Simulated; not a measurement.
# BiAu2 (Fd-3m): from the first guess to the electronic structure, part 2 of 2

Aim: bring BiAu2 (Fd-3m) to zero pressure, then compute its bands, density of states and charges.

DFT PBE, scalar-relativistic, plane waves, PAW. Earlier steps stand in the parts before.

## Step 6: Bands and density of states at the final cell

The input, input.yaml:

```yaml
crystal:
  lattice:
    - [0.0, 4.0418264062, 4.0418264062]
    - [4.0418264062, 0.0, 4.0418264062]
    - [4.0418264062, 4.0418264062, 0.0]
  atoms:
    - { symbol: Bi, position: [0.0, 0.0, 0.0] }
    - { symbol: Bi, position: [0.25, 0.25, 0.25] }
    - { symbol: Au, position: [0.625, 0.625, 0.625] }
    - { symbol: Au, position: [0.125, 0.625, 0.625] }
    - { symbol: Au, position: [0.625, 0.625, 0.125] }
    - { symbol: Au, position: [0.625, 0.125, 0.625] }
basis:
  ecutwfc: 420
  ecutrho_ratio: 4
kpoints:
  mp_grid: { grid: [10, 10, 10] }
  band_path:
    path:
      - [[0.0, 0.0, 0.0], [0.5, 0.0, 0.5], [0.625, 0.25, 0.625]]
      - [[0.375, 0.375, 0.75], [0.0, 0.0, 0.0], [0.5, 0.5, 0.5], [0.5, 0.25, 0.75], [0.5, 0.0, 0.5]]
    npoints: 14
hamiltonian:
  xc: pbe
scf:
  occupations: { method: gaussian, width: 0.05 }
  n_extra_bands: 32
output:
  forces: true
  stress: true
  eigenvalues: true
  populations: true
  dos: { projected: true, de: 0.02, nscf_kmesh: { grid: [15, 15, 15] } }
  bader: true
```

The run is started by

```sh
> dft run input.yaml --threads 2 --pin off --max-ram 5120MiB --backend cpu --events-out ev --progress --plain --runs-dir out
```

The log of the run:

```text
Warning: RAYON_NUM_THREADS=2 ignored (pool sized by the plan → 2); use --threads N
scf.n_extra_bands = 32 over 53 filled bands (N_el = 106.0): the run solves 85 bands
Engine: dft, x86_64-unknown-linux-gnu
Pseudopotentials: kind: paw
Pseudopotential: Bi, paw, valence charge 15, recommended cutoff 420 eV (normal), Bi.paw
Pseudopotential: Au, paw, valence charge 19, recommended cutoff 420 eV (normal), Au.paw
Functional definition: PBE
  parameter kappa = 0.804
  parameter beta = 0.06672455060314922
  exchange = pbe_x(kappa = kappa, mu = beta*pi^2/3)
  correlation = pbe_c(beta = beta)
Crystal: 6 atoms, lattice volume = 132.057 Å³
Basis set: ecut = 420 eV, 2637 PW (Γ), exchange–correlation on 80×80×80 points (8 copies of the dense FFT grid, shifted against one another)
Bands: 85, of which v1, the nominal top of the filled ones, is band 53 counted from 1 (52 counted from 0)
Symmetry: 48 space group operations
Space group: Fd-3m (ITA 227), of the structure as read, at distance tolerance 5.1e-5 Å
k-points: 47 of 1000
Non-local potential: Bi, projectors of the file, l = 0: 2, l = 1: 2, l = 2: 2, l = 3: 2
Non-local potential: Au, projectors of the file, l = 0: 3, l = 1: 2, l = 2: 2, l = 3: 1
PAW form: soft (Blöchl's): semilocal exchange-correlation on the pseudo side does not see the compensation charge
PAW one-centre angular grid: Bi, 590 points (default); XC on 64 Gauss nodes
PAW one-centre angular grid: Au, 590 points (default); XC on 64 Gauss nodes
Initial density: superposition of atomic densities (neutral atoms: chi_scale 0, normalization atom), corrected by the library's trained network
Initial wavefunctions: pseudopotential atomic-orbital guess
Functional: x = pbe(κ = 0.804, μ = 0.2195149727645171), c = pbe(β = 0.06672455060314922)
SCF iter   1: F=—  HF=-77390.744049 eV  |F-HF|=—  |Δ(HF+E_count)|=         —  Δρ=2.15e-3  dr2=7.40e-3  ethr=1.77e-3  ⟨swp⟩=5.9  Hψ=16356  notcnv=0  defer=794
preconditioner: auto → Kerker (q_TF=auto, 2.630 Å⁻¹)  [metal: Δε(μ)=0.037 eV  Ē_g=20.145 eV  σ=0.050 eV  W_gap=0.40  n_scr=50 (ndim 8)  ℏωp=27.8 eV  f_vac=0.000  D(μ)=1.36/eV (n_scr^D=8)]
SCF iter   2: F=—  HF=-77390.744782 eV  |F-HF|=—  |Δ(HF+E_count)|=   7.33e-4  Δρ=1.34e-3  dr2=4.06e-3  ethr=6.98e-6  ⟨swp⟩=1.8  Hψ=5009  notcnv=0  defer=1026
SCF iter   3: F=—  HF=-77390.743926 eV  |F-HF|=—  |Δ(HF+E_count)|=   8.56e-4  Δρ=2.63e-4  dr2=3.64e-5  ethr=3.83e-6  ⟨swp⟩=2.0  Hψ=3970  notcnv=0  defer=1026
SCF iter   4: F=—  HF=-77390.743922 eV  |F-HF|=—  |Δ(HF+E_count)|=   3.98e-6  Δρ=6.45e-5  dr2=7.58e-6  ethr=3.44e-8  ⟨swp⟩=2.8  Hψ=5331  notcnv=0  defer=1026
SCF iter   5: F=—  HF=-77390.743921 eV  |F-HF|=—  |Δ(HF+E_count)|=   5.05e-7  Δρ=1.21e-5  dr2=2.11e-7  ethr=7.15e-9  ⟨swp⟩=2.0  Hψ=4462  notcnv=0  defer=1026
SCF iter   6: F=-77390.743921 eV  HF=-77390.743921 eV  |F-HF|=1.88e-9  |Δ(HF+E_count)|=   4.28e-8  Δρ=3.59e-6  dr2=1.58e-8  ethr=9.43e-11  ⟨swp⟩=14.4  Hψ=25132  notcnv=0
SCF 1 converged in 6 iterations: F = -77390.743921 eV  dr2 = 1.58e-8
NSCF: frozen V_eff on 86 k-points
NSCF: frozen V_eff on 120 k-points
SCF converged after 6 iterations
Free energy (F): -77390.743921 eV
Harris-Foulkes:  -77390.743921 eV  (|F-HF|=1.88e-9)
Internal energy: -77390.742078 eV  (E = F + TS)
E sigma→0 (E₀):  -77390.743000 eV
Entropy (-TS):   -0.001843 eV (-0.307 meV/atom)
Fermi energy:    16.062063 eV
--- Per-component energies (eV) ---
  E_band       = -1199.480180
  E_kinetic    = 3020.488286
  E_local      = -11311.883167  (includes V_loc(G=0)·N_el)
  E_nonlocal   = 1416.092768
  E_hartree    = 4541.624567
  E_xc         = -1215.706726
  E_vxc        = -1390.467287  (∫ρ·V_xc dr)
  E_paw        = -60151.363131  (= ΣΔE_a)
  E_vpaw       = -2016.964800  (= ΣTr[D̂ρ^β])
  E_aug_tail   = 0.004987  (compensation charges beyond the density's cutoff)
  E_ewald      = -13689.999663
  E_smearing   = -0.001843  (= −TS)
  E_closure    = -0.000000  (closes the sum)
  Σ components = -77390.743921   (vs F -77390.743921, Δ=0.00e0)
--- Forces (eV/Å), atoms counted from 1 ---
  atom   1  Bi    -0.00000000     0.00000000     0.00000000
  atom   2  Bi     0.00000000    -0.00000000    -0.00000000
  atom   3  Au     0.00000000    -0.00000000    -0.00000000
  atom   4  Au     0.00000000    -0.00000000    -0.00000000
  atom   5  Au     0.00000000     0.00000000     0.00000000
  atom   6  Au     0.00000000    -0.00000000    -0.00000000
  max |Σ_I F_I| component: 9.25e-18 eV/Å
--- Stress (GPa, compression-positive) ---
        0.031315       0.000000       0.000000
        0.000000       0.031315       0.000000
       -0.000000       0.000000       0.031315
  P = ⅓ Tr σ = 0.0313 GPa (0.313 kbar)
--- Band table (eV; the first three rows and the last of 47) ---
  k-point 0: bands = ["-89.2583", "-89.2489", "-89.2489", "-89.2489", "-40.8620", "-40.7483", "-40.7483", "-40.7483", "-40.7101", "-40.7101", "-40.6405", "-40.6405", "-40.6405", "-40.6359", "-40.6359", "-40.6359", "-7.0433", "-7.0433", "-7.0433", "-7.0270", "-7.0270", "-6.9697", "-6.9697", "-6.9635", "-6.9635", "-6.9635", "3.5137", "6.6300", "8.5229", "10.1158", "10.1158", "10.1158", "10.4066", "10.4066", "10.4066", "10.8807", "10.8807", "12.8369", "12.9142", "12.9142", "12.9142", "13.0394", "13.0394", "13.0394", "13.0760", "13.0760", "14.2911", "14.2911", "14.2911", "14.4601", "14.4601", "14.4601", "16.0914", "16.0914", "16.0914", "16.4091", "18.3736", "18.3736", "19.3569", "19.3569", "19.3569", "23.4737", "23.4737", "23.4737", "26.2654", "26.2654", "26.2654", "29.0632", "29.0632", "29.0632", "29.6393", "30.9198", "30.9198", "30.9198", "30.9792", "31.2533", "31.2533", "32.4867", "32.4867", "32.4867", "33.8291", "33.8952", "33.9982", "33.9982", "34.2113"]
  k-point 1: bands = ["-89.2581", "-89.2491", "-89.2489", "-89.2489", "-40.8588", "-40.7476", "-40.7469", "-40.7469", "-40.7094", "-40.7094", "-40.6422", "-40.6422", "-40.6405", "-40.6399", "-40.6364", "-40.6364", "-7.0445", "-7.0445", "-7.0425", "-7.0253", "-7.0253", "-6.9721", "-6.9721", "-6.9644", "-6.9615", "-6.9615", "3.5691", "6.5272", "8.5659", "10.1546", "10.1557", "10.1557", "10.4505", "10.4505", "10.5197", "10.9026", "10.9026", "12.4463", "12.8613", "12.8613", "12.9104", "12.9577", "12.9757", "12.9757", "13.0387", "13.0387", "14.0596", "14.0596", "14.4601", "14.4685", "14.6624", "14.6624", "16.0189", "16.0189", "16.0302", "16.4850", "18.2824", "18.2824", "19.8105", "19.8105", "19.9072", "22.9683", "23.4030", "23.4030", "25.9844", "25.9844", "26.3716", "29.1544", "29.3693", "29.3693", "29.6218", "30.6018", "30.6018", "31.0357", "31.1706", "31.6124", "31.6124", "32.1298", "32.3410", "32.3410", "33.0985", "33.0985", "33.2642", "33.4818", "33.6371"]
  k-point 2: bands = ["-89.2576", "-89.2496", "-89.2489", "-89.2489", "-40.8499", "-40.7455", "-40.7432", "-40.7432", "-40.7068", "-40.7068", "-40.6511", "-40.6479", "-40.6479", "-40.6405", "-40.6369", "-40.6369", "-7.0469", "-7.0469", "-7.0405", "-7.0219", "-7.0219", "-6.9759", "-6.9759", "-6.9667", "-6.9587", "-6.9587", "3.7289", "6.2686", "8.6678", "10.1871", "10.2658", "10.2658", "10.5721", "10.5721", "10.8485", "10.9798", "10.9798", "11.8341", "12.5978", "12.5978", "12.7907", "12.8688", "12.8688", "12.9003", "13.0221", "13.0221", "13.7479", "13.7479", "14.4061", "14.4600", "14.6901", "14.6901", "15.5883", "16.0701", "16.0701", "17.4708", "18.2845", "18.2845", "20.7471", "20.7471", "20.8256", "22.1038", "23.0365", "23.0365", "25.7249", "25.7249", "26.6859", "28.9519", "29.2085", "29.6178", "29.6178", "30.1451", "30.1451", "31.0941", "31.4269", "31.4269", "31.4334", "31.8721", "31.8721", "32.2293", "32.2418", "32.6227", "32.7679", "32.7679", "33.3458"]
  k-point 46: bands = ["-89.2536", "-89.2536", "-89.2489", "-89.2489", "-40.7807", "-40.7807", "-40.7150", "-40.7150", "-40.6922", "-40.6922", "-40.6843", "-40.6843", "-40.6590", "-40.6590", "-40.6480", "-40.6480", "-7.0571", "-7.0571", "-7.0126", "-7.0126", "-6.9993", "-6.9993", "-6.9904", "-6.9904", "-6.9481", "-6.9481", "4.9691", "4.9691", "9.5181", "9.5181", "10.8234", "10.8234", "10.9396", "10.9396", "11.1153", "11.1153", "11.6475", "11.6475", "11.7523", "11.7523", "12.2457", "12.2457", "12.3975", "12.3975", "12.8410", "12.8410", "12.9712", "12.9712", "13.4186", "13.4186", "14.8218", "14.8218", "15.9166", "15.9166", "18.8923", "18.8923", "19.2346", "19.2346", "21.2240", "21.2240", "22.5921", "22.5921", "23.9587", "23.9587", "25.1670", "25.1670", "26.5274", "26.5274", "26.8968", "26.8968", "27.1928", "27.1928", "28.9155", "28.9155", "30.7714", "30.7714", "31.4386", "31.4386", "32.3630", "32.3630", "33.6922", "33.6922", "34.2075", "34.2075", "34.5566"]
--- Löwdin populations: 6 sites ---
  site symbol       q [e]
     0     Bi     15.0819
     1     Bi     15.0819
     2     Au     18.7882
     3     Au     18.7882
     4     Au     18.7882
     5     Au     18.7882
  spilling = 0.006447 (of n_electrons = 106.000000)
--- Bader charges: 6 sites ---
  site symbol  charge [e]  shift [e]
     0     Bi      0.5807     0.0000
     1     Bi      0.5807     0.0000
     2     Au     -0.2903     0.0000
     3     Au     -0.2903     0.0000
     4     Au     -0.2903     0.0000
     5     Au     -0.2903     0.0000
  estimated error of the sums over rays = 1.7e-4 e
```

Wall time 3 min (2 threads of AMD EPYC (Zen 3), shared host); peak memory 1 GiB.

Result: volume 22.010 Å³/atom, pressure 0.03 GPa, a metal on this mesh.

Levels next to the Fermi level at the named points, in eV from the Fermi level:

```
point             filled           empty
    Γ  -1.60 -1.60 -1.60  0.03 0.03 0.03
    X  -2.98 -1.40 -1.40  1.26 1.26 2.88
    U  -2.67 -1.40 -1.15  0.09 0.48 2.13
    K  -2.67 -1.40 -1.15  0.09 0.48 2.13
    L  -1.79 -1.79 -1.60  0.40 0.62 0.62
    W  -1.17 -0.35 -0.35  2.83 2.83 3.17
```

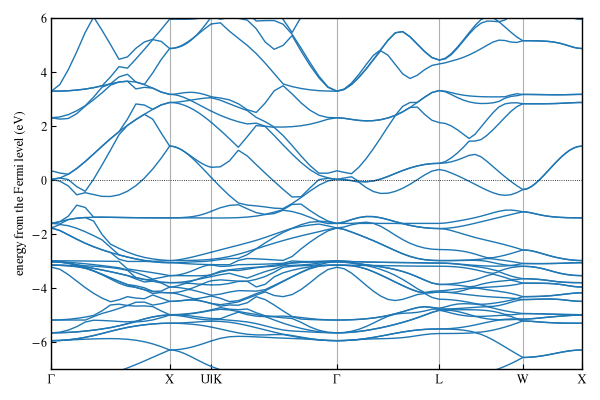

Bands along the path. Levels are joined in order of energy over 14 intervals a leg, so crossings can look like kinks. Deeper bands lie below the window.

States per cell in windows of 1 eV (zero at the Fermi level), total and by projection:

```
from  to  total  Au 5d  Bi 6p  Au 6s
  -7  -6   0.96   0.30   0.16   0.47
  -6  -5  10.38   8.18   1.28   0.83
  -5  -4  10.15   8.73   0.79   0.38
  -4  -3  14.07  12.81   0.49   0.50
  -3  -2   6.22   5.34   0.25   0.45
  -2  -1   4.76   2.49   1.76   0.30
  -1   0   2.00   0.33   1.03   0.38
   0   1   1.82   0.26   1.07   0.27
   1   2   2.09   0.21   1.19   0.41
   2   3   4.06   0.29   1.88   1.34
   3   4   2.49   0.12   0.91   1.03
   4   5   1.72   0.04   0.15   0.18
   5   6   3.22   0.04   0.21   0.16
```

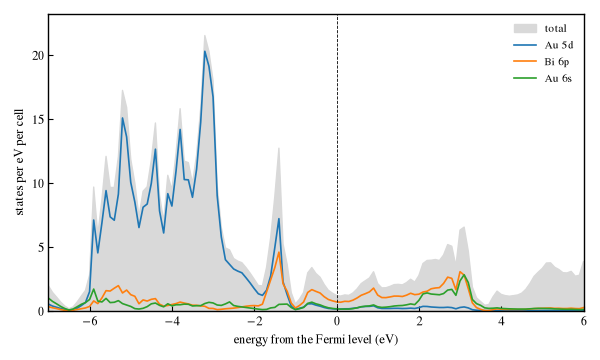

Total and projected density of states, in bins of 0.1 eV; the range shown is -7 to 6 eV.

The projection uses the shells of the potentials' files: it has no valence p orbitals on Au, so such weight is missing from the shares.

## Step 7: Summary of results

This closing draws on all 2 parts. Changes of volume or cell count from the first structure of part 1.

| quantity | value |
| --- | --- |
| space group | Fd-3m (No. 227) |
| conventional cell | a = 8.084 Å, b = 8.084 Å, c = 8.084 Å, α = 90.00°, β = 90.00°, γ = 90.00° |
| volume | 22.010 Å³/atom |
| pressure | 0.03 GPa |
| gap | none (metal) |
| states at the Fermi level | about 1.7 (mean within 0.5 eV; 1.2 at the level itself) per eV per cell |
| Bader charges | Bi +0.58; Au -0.29 e |

**Reading.** From the first run shown, the volume went from 20.87 to 22.01 Å³/atom (+5.4 %) in 3 runs, where the pressure is zero within 0.03 GPa. There is no gap at this level of theory; the largest share of the states at the Fermi level is Bi 6p (67 % of the projected weight). Bi gives up the most charge, +0.58 e by Bader's partition. Spin–orbit coupling is left out, though the cell holds Bi; in elements this heavy it can shift levels and gaps by tenths of an eV.
